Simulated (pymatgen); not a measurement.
# Al₂CoO₄: powder lines of still and of vibrating atoms

Al₂CoO₄, cubic, space group Fd3̄m (No. 227); a = 8.080 Å (computed by DFT). The lines were computed for X-rays of 0.8266 Å by kinematic theory, once with the atoms at rest and then with B factors that average 0.83 Å², 1.67 Å² and 3.33 Å². Each pattern is scaled to its strongest line; the right panel compares each line with its height for atoms at rest, relative to the line at the lowest angle.

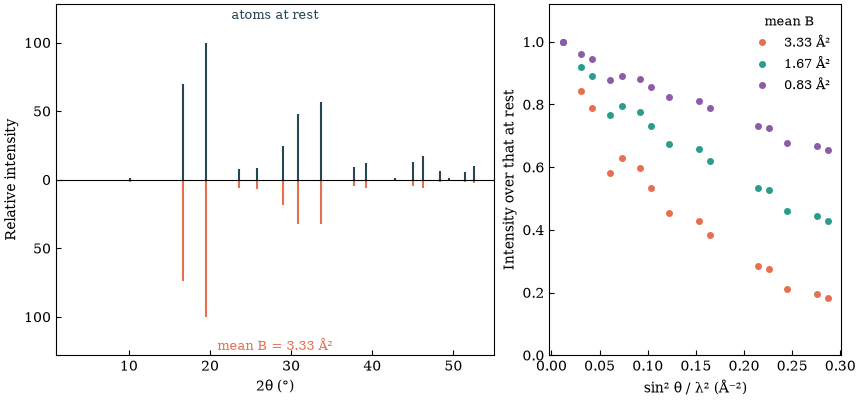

Thermal motion leaves every line where it is and weakens it by exp(−2B sin² θ/λ²), the more the higher the angle. (751) at 52.59°, the line at the highest angle that all runs share, keeps 18 % of its intensity when B averages 3.33 Å², measured against (111) at 10.16°. The formula with that mean B gives 16 %.

What the underlying runs cost (pymatgen, X-ray powder pattern, Al2CoO4): 4 runs, 1.9 s each, on 1 thread of Arm Neoverse V1, shared host.
